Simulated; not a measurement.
# ThCl4 (I4_1/amd): Br_Cl, q = −1, part 2 of 2

Wanted: the geometry of Br_Cl at charge −1 in ThCl4 (I4_1/amd), and the states that it brings. We take a cell of 80 host atoms with 1 Cl taken out and 1 Br put in.

Plane-wave PAW DFT, PBEsol; relaxation and single points of a defect supercell at fixed charge in a uniform background.

So far: The starting structure; Relaxation, PBEsol.

### 2. Relaxation, PBEsol (continued)

Level of this step: plane-wave PAW DFT, PBEsol; relaxation of all atoms of a supercell at fixed charge in a uniform background; PAW set soft_1.

Relaxation path:

```tsv
step	energy less that of the first step (eV)	largest force component (eV/Å)
1	0.0000	0.8128
2	-0.3777	0.7072
3	-0.6420	0.1207
4	-0.6480	0.0359
5	-0.6495	0.0061
```

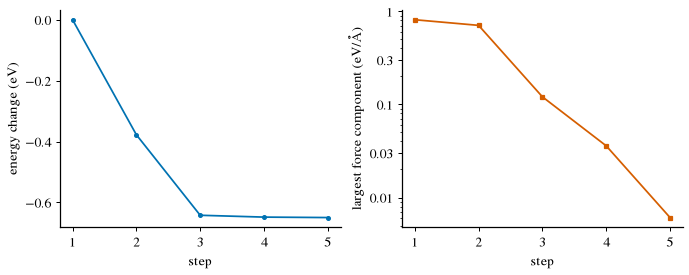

Energy and largest force along the relaxation.

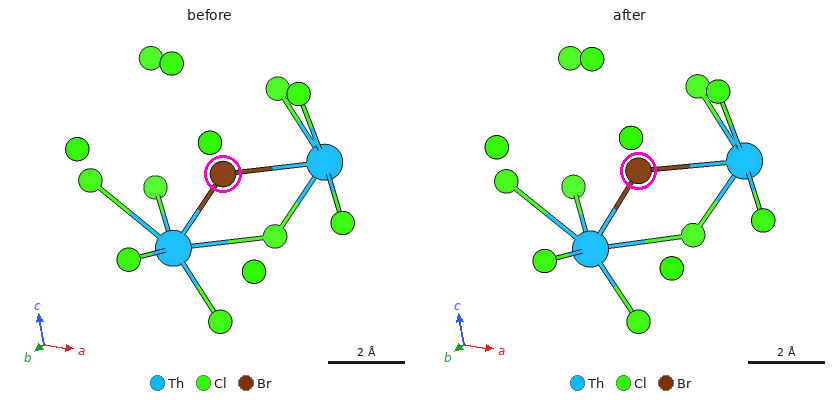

Before and after: the atoms that start within 5 Å of the centre. Br53, which moves most, is ringed if it is among them. Bonds to atoms that aren't drawn are left out.

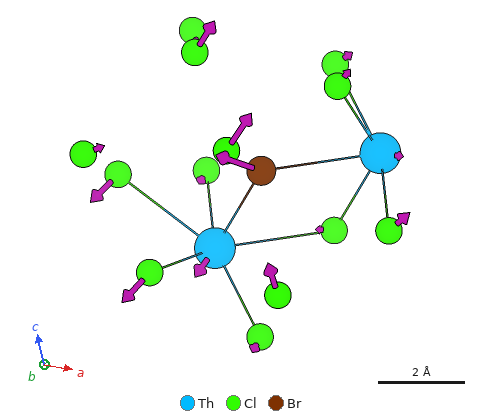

Displacements in the relaxation from the typed sites near the centre, exaggerated, the mean shift taken out; the longest in the cell stands for 0.15 Å. Bonds to atoms that aren't drawn are left out.

The atoms that moved most (Å, from the sites as typed, ahead of the random displacement, the mean shift of all atoms taken out):

```tsv
atom	dx	dy	dz	length
Br53	-0.015	0.018	-0.145	0.147
Cl55	0.000	0.120	-0.019	0.122
Cl58	-0.001	0.097	-0.018	0.098
Cl10	-0.004	-0.095	-0.005	0.095
Cl14	0.002	-0.094	-0.003	0.094
Cl47	0.088	0.001	0.000	0.088
Th72	0.000	-0.074	0.011	0.074
Cl77	-0.070	0.001	0.001	0.070
```

The largest force component ends at 0.0061 eV/Å, within the tolerance of 0.02 eV/Å. The energy fell by 0.65 eV, counted from the randomly displaced start.

Neighbours of Br53 at the end:

```tsv
atom	distance (Å)
Th72	2.837
Th71	3.024
Cl59	3.142
Cl76	3.290
Cl55	3.403
Cl58	3.404
Cl10	3.619
Cl14	3.630
```

### 3. Levels and charges at this geometry

The energy is taken again at one point at (¼, ¼, ¼), on the same structure. This run also reports how far each state near the gap is spread, and the spin density at the nuclei.

The sampling is now one point at (¼, ¼, ¼).

The input, qm1_M1.semi/input.yaml:

```yaml
crystal:
  checkpoint: "../qm1_M1.relax.run"
  host: checkpoint
total_charge: -1
basis:
  ecutwfc: 420
  xc_grid: 2
hamiltonian:
  xc: pbesol
  pseudopotentials: { kind: paw, paw: { folder: soft_1 }, xc_functional: pbe }
kpoints:
  mp_grid: { grid: [1, 1, 1], shift: [0.25, 0.25, 0.25] }
magnetization:
  spin_polarized: true
  initial_magnetization: 1
  spin_locking: { lock_magnetization: hard }
scf:
  occupations: { method: fixed }
  max_iter: 100
output:
  forces: true
  charged_corrections:
    epsilon: [4.05, 4.05, 3.65]
    static_epsilon: [11.69, 11.69, 6.61]
    defect_position: [0.620686, 0.46344, 0.657247]
  eigenvalues: true
  eigenstates: { localisation: true }
  populations: true
  efg: {}
  write_density: true
  write_potential: true
  volumetric_format: npy
checkpoint:
  read: "../qm1_M1.relax.run"
  write: "../qm1_M1.semi.run"
  compress: false
  write_wavefunctions: false
  write_every: 100000
```

Started as:

```
> dft run input.yaml --threads 8 --pin off --max-ram 17899MiB --backend cpu --events-out ev --progress --plain --runs-dir out
```

Numbers of over 12 decimals in the logs are rounded to 6 here.

Output:

```text
[...]
crystal.checkpoint: the structure is that of <dir>, a `relax` run, at its step 5: its result, under pbesol at a charge of -1 e; 80 atoms read, 0 with a starting moment; crystal.structure_sha256 for this input is
Th: projections on atomic orbitals take those of the free atom [Xe 4f14 5d10] 5f0 6s2 6p6 6d2 7s2, of charge +0.00 (hamiltonian.pseudopotentials.projection_atoms); [...]
Th: output.efg is read without spin–orbit coupling, which moves field gradients at and beside such atoms by some per cent and up to a factor of two; PAW files take it under magnetization.noncollinear and magnetization.spin_orbit
[...]
Crystal: 80 atoms, lattice volume = 2140.224 Å³
Basis set: ecut = 420 eV, 41909 PW (Γ), exchange–correlation on 192×192×192 points (8 copies of the dense FFT grid, shifted against one another)
Bands: 401, of which v1, the nominal top of the filled ones, is band 321 counted from 1 (320 counted from 0)
Symmetry: 1 space group operations
[...]
k-points: 1
[...]
Stability of the state it starts from, as read at its close in the collinear treatment: not read negative (Ritz values of 1 − χ₀K, real part plus size of imaginary part, from 0.97 to 1.1, by its mixing steps under no symmetry); [...]
Starting moments: Σ|m| = 1 μB on 80 of 80 sites; this step starts from the density that it was given
[...]
iter 1 solved again at ethr=1.09e-5 eV; its pass at ethr=3.10e-3 eV (dr2=6.99e-2 eV) is discarded
[...]
SCF iter  54: F=-278718.599498 eV  HF=-278718.599498 eV  |F-HF|=2.74e-9  |Δ(HF+E_count)|=    0.00e0  Δρ=2.33e-7 (↑2.33e-7 ↓4.67e-8)  dr2=3.27e-9  dr2_m=2.62e-10  M=1.000 μB ∫|m|=1.116 μB  ethr=1.28e-12  ⟨swp⟩=7.5  Hψ=3879  notcnv=0
SCF 1 converged in 54 iterations: F = -278718.599498 eV  dr2 = 3.27e-9
[...]
SCF converged after 54 iterations
[...]
Magnetization: 1.0000 μB (321.0000 up, 320.0000 down)
Absolute magnetization: 1.1133 μB (∫|ρ↑−ρ↓|, with the PAW one-centre terms)
[...]
Per-site moments (μB) at R_I (Å): [(0.041450, 1.116989), (0.043443, 1.118822), (0.000445466, 1.115706), [... 77 left out ...]
Free energy (F): -278718.599498 eV
[...]
Internal energy: -278718.599498 eV  (E = F + TS)
E sigma→0 (E₀):  -278718.599498 eV
Fermi energy:    8.053192 (↑ 8.053192, ↓ 4.086119) eV
[...]
--- Forces (eV/Å), atoms counted from 1 ---
  atom   1  Th     0.01918595     0.00637456     0.00184549
  atom   2  Th    -0.00041380    -0.00879973     0.02077352
  [... 7 atoms left out ...]
  atom  10  Cl     0.00730605    -0.00110623     0.03242211
  [... 42 atoms left out ...]
  atom  53  Br    -0.00015336     0.00909424     0.01676225
  atom  54  Cl    -0.00396144    -0.00205308     0.01355106
  atom  55  Cl     0.01340305     0.00619281    -0.01652267
  [... 2 atoms left out ...]
  atom  58  Cl    -0.01296458     0.00187019    -0.01336362
  atom  59  Cl    -0.00007611    -0.02286524     0.00415171
  [... 11 atoms left out ...]
  atom  71  Th    -0.01656420     0.03944234    -0.01352482
  atom  72  Th     0.00210021     0.03089222    -0.03870107
  [... 3 atoms left out ...]
  atom  76  Cl    -0.00049159    -0.01364097    -0.00854132
  [... 3 atoms left out ...]
  atom  80  Cl     0.01473268    -0.00268913     0.01314641
  max |Σ_I F_I| component: 5.95e-6 eV/Å
--- PAW observables at the nuclei: V_zz in 10²¹ V/m², potentials from the cell's mean, atoms counted from 1 ---
  [... 18 lines on atoms farther from the defect left out ...]
  atom  10  Cl V_zz =    +5.491853   η = 0.2074   by run symmetry: allowed
            electrostatic potential = -1776.186998 V   contact ρ = 24198.490637 e/Å³   contact ρ_s (e/Å³): all electrons -0.005663, valence -0.006287
  [... 84 lines on atoms farther from the defect left out ...]
  atom  53  Br V_zz =   +10.071274   η = 0.3248   by run symmetry: allowed
[...]
atom  54  Cl V_zz =    +5.498276   η = 0.1895   by run symmetry: allowed
[...]
atom  55  Cl V_zz =    +5.523906   η = 0.1564   by run symmetry: allowed
[...]
atom  58  Cl V_zz =    +5.517955   η = 0.1585   by run symmetry: allowed
[...]
atom  59  Cl V_zz =    +5.529478   η = 0.1132   by run symmetry: allowed
[...]
atom  71  Th V_zz =   +16.638865   η = 0.0825   by run symmetry: allowed
[...]
atom  72  Th V_zz =   +15.382316   η = 0.0643   by run symmetry: allowed
[...]
atom  76  Cl V_zz =    +5.700970   η = 0.1475   by run symmetry: allowed
[...]
atom  80  Cl V_zz =    +5.506468   η = 0.1821   by run symmetry: allowed
[...]
F Makov-Payne    = n/a  (the rows are of the electrons' constant alone; dft place-levels tells what screens the charge)
[...]
--- Band table (eV) ---
[...]
--- Löwdin populations: 80 sites ---
  site symbol       q [e]    m [muB]
     0     Th     11.2839     0.0619
     1     Th     11.2828     0.0611
  [... 7 atoms left out ...]
     9     Cl      7.1629    -0.0016
  [... 42 atoms left out ...]
    52     Br      7.0782    -0.0013
    53     Cl      7.1611    -0.0009
    54     Cl      7.1599    -0.0010
  [... 2 atoms left out ...]
    57     Cl      7.1597    -0.0010
    58     Cl      7.1592    -0.0003
  [... 11 atoms left out ...]
    70     Th     11.3111     0.0617
    71     Th     11.3360     0.0671
  [... 3 atoms left out ...]
    75     Cl      7.1679    -0.0005
  [... 3 atoms left out ...]
    79     Cl      7.1614    -0.0007
  spilling = 0.003225 (of n_electrons = 641.000000)
```

It took 4 min on 8 threads of Arm Neoverse V2, shared host; peak memory 7.7 GiB.

Under PBEsol at one point at (¼, ¼, ¼) the largest force component on this structure is 0.05 eV/Å.

From eigenstates.tsv, first k-point; energies on the run's zero. The participation number counts the atoms that a state is spread over, of 80; bands count from 0.

```tsv
spin	band	energy (eV)	occupation	participation	largest share on	share
down	314	3.861	1.00	39.7	Br53	0.08
down	315	3.877	1.00	14.5	Br53	0.24
down	316	3.925	1.00	50.5	Cl27	0.04
down	317	3.947	1.00	42.4	Br53	0.06
down	318	3.970	1.00	18.0	Br53	0.20
down	319	4.086	1.00	6.6	Br53	0.34
down	320	8.081	0.00	15.4	Th41	0.15
down	321	8.085	0.00	19.4	Th41	0.11
down	322	8.087	0.00	21.9	Th21	0.08
down	323	8.089	0.00	16.2	Th42	0.15
down	324	8.094	0.00	21.1	Th11	0.11
up	315	3.876	1.00	14.5	Br53	0.24
up	316	3.925	1.00	50.5	Cl27	0.04
up	317	3.946	1.00	42.8	Br53	0.06
up	318	3.970	1.00	17.8	Br53	0.20
up	319	4.084	1.00	6.6	Br53	0.34
up	320	8.053	1.00	24.7	Th21	0.06
up	321	8.056	0.00	19.6	Th12	0.11
up	322	8.058	0.00	19.3	Th12	0.10
up	323	8.059	0.00	18.9	Th41	0.11
up	324	8.062	0.00	21.6	Th62	0.08
up	325	8.065	0.00	18.8	Th11	0.13
```

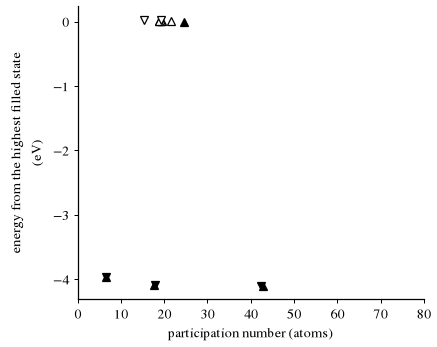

States next to the filling edge at the first k-point: energy against spread. Filled marks are occupied, open marks empty; triangles up and down are the spins.

Under PBEsol at one point at (¼, ¼, ¼), the highest filled state is spin up, spread over 25 of 80 atoms, and the lowest empty one, 0.00 eV above it, is spin up, spread over 20 of 80 atoms.

Löwdin populations of the atoms near the centre, and their excess over far atoms of the same element, which can also hold differences between inequivalent host sites (the log counts sites from 0):

```tsv
atom	distance from the centre (Å)	electrons	excess
Br53	0.15	7.078	-
Th72	2.79	11.336	0.052
Th71	2.91	11.311	0.027
Cl76	3.15	7.168	0.005
Cl59	3.15	7.159	-0.003
Cl58	3.52	7.160	-0.003
Cl55	3.53	7.160	-0.003
Cl80	3.63	7.161	-0.001
```

The largest moments in the atoms' spheres: Th51 0.05, Th21 0.05, Th62 0.04, Th52 0.04, Th72 0.04, Th61 0.04 μB.

Contact couplings A = (2/3) μ0 ge μB gN μN ρs / (2S h), for each element's most abundant magnetic isotope:

```tsv
atom	isotope	distance from the centre (Å)	contact spin density (e/Å³)	A (MHz)
Th22	229Th	5.82	1.56	33.2
Th71	229Th	2.91	0.716	15.3
Th32	229Th	6.22	0.576	12.3
Th61	229Th	7.29	0.280	6.0
Th42	229Th	8.86	-0.213	-4.5
Th2	229Th	6.23	-0.209	-4.5
Th1	229Th	5.16	-0.206	-4.4
Th41	229Th	8.54	0.198	4.2
Th31	229Th	5.17	0.161	3.4
Th21	229Th	7.32	0.144	3.1
```

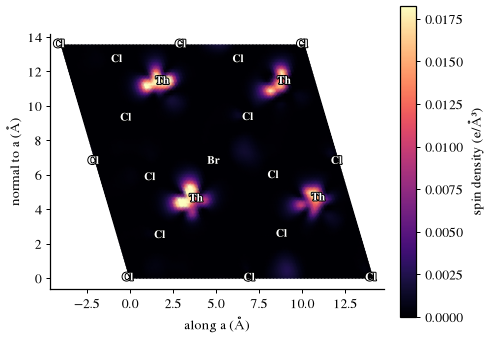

Spin density in the ac plane at fractional y = 0.463, through the centre, with atoms of Cl and Th and Br within 0.45 Å of it.

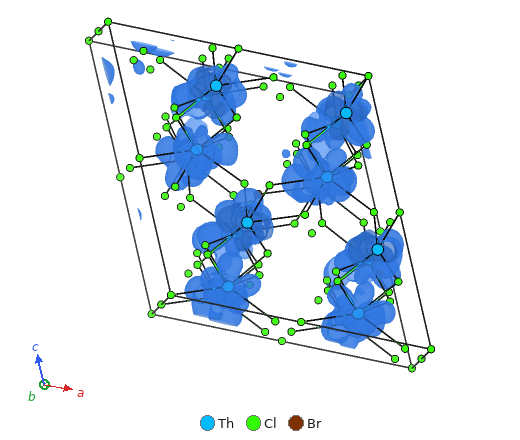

Surface of spin density = 0.0017 e/Å³, which holds about 70 % of the integral of its size. Bonds to atoms that aren't drawn are left out.

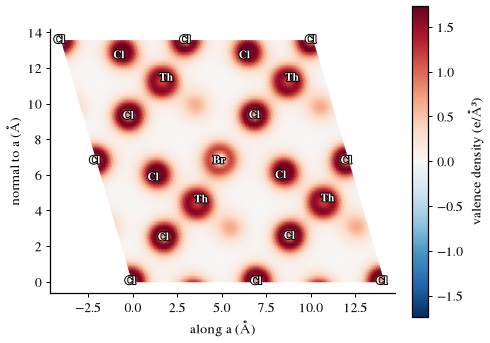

Valence density in the ac plane at fractional y = 0.463, through the centre, with atoms of Cl and Th and Br within 0.45 Å of it. It is the smooth field of the valence electrons, not physical close to the nuclei.

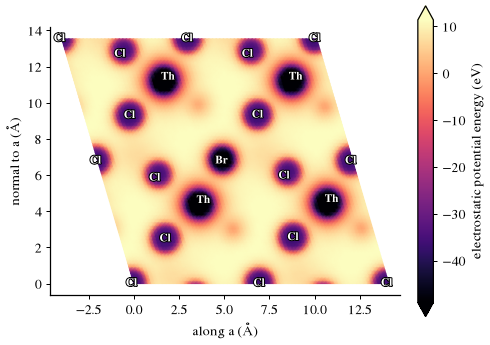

Electrostatic potential energy in the ac plane at fractional y = 0.463, through the centre, with atoms of Cl and Th and Br within 0.45 Å of it. With pseudopotentials it is smooth inside the atoms' cores, unlike the true potential.

From the caveats of place-levels on the PBEsol run of this state at one point at (¼, ¼, ¼), each cut to its opening words:

- charge −1 (1 μB): how wide its charge is, is not read beside other atoms or cores, and a band state would take no correction
- charge −1 (1 μB): a band-filling correction moves a carrier to the host's band edge, which changes its energy by -0.151 eV
- charge −1 (1 μB): its displacements don't fall off away from the defect: farther atoms stand 0.019 Å off the host's places

### 4. Results

| Item | Value |
| --- | --- |
| charge | −1 |
| total moment | 1.00 μB, locked in the input |
| energy gained in the first finished relaxation of this state as set up | 0.65 eV, from the randomly displaced start |
| largest displacement from the ideal sites | 0.15 Å |
| neighbours of Br53 | Th 2.84, Th 3.02, Cl 3.14, Cl 3.29, Cl 3.40, Cl 3.40 Å |
| move of Br53 off its site | 0.15 Å |
| highest filled state at the first k-point | spin up, spread over 25 of 80 atoms |
| lowest empty state at the first k-point | 0.00 eV above it, spin up, spread over 20 of 80 atoms |
| largest moment in an atom's sphere | 0.05 μB on Th51, 7.3 Å from the centre; 4 others come within a tenth of that |

At charge −1 the cell relaxes by 0.65 eV from its start (a figure that depends in part on that start) in its first finished relaxation; after the last one (PBEsol) atoms stand up to 0.15 Å from the ideal sites; at the first k-point the highest filled state is spread over 25 of 80 atoms and the lowest empty one lies 0.00 eV above it. place-levels (PBEsol) holds charge −1 at 1 μB, and puts (0/−1) at 3.73 eV (with band filling) above the valence top, with a gap of 3.73 eV. The energy fell by 0.650 eV from the randomly displaced start; against the sites as typed, Br53 ends farthest off, by 0.15 Å, once the mean shift is taken out. Under PBEsol at one point at (¼, ¼, ¼), the place-levels run that reads this state adds a band-filling term of -0.15 eV, which it does where it finds carriers beyond a band edge of the host. Under PBEsol the spin or a carrier reads as spread out; as far as it is, those hyperfine couplings shrink as the cell grows and aren't those of a centre alone. Limits: one k-point off the zone centre stands for the whole zone; PBEsol makes the gap too small and tends to spread out bound carriers; spin–orbit coupling, which can matter with heavy atoms, is left out.

[Logs are printed without paths, hosts, clocks, repeated set-up lines and the standing remarks that a program may print on its own settings, such as how far it seeks lower states.]

[Hosts, paths, dates, database ids (printed as entryN), source tags and the programs' standing remarks are cut or masked in the printed files.]

[A defect's name tells the site on which it was built; relaxed atoms can leave that site.]

[For some hosts the program warned that the k-mesh of the response run may be too coarse for force constants and the static dielectric constant; such warnings are not shown here.]
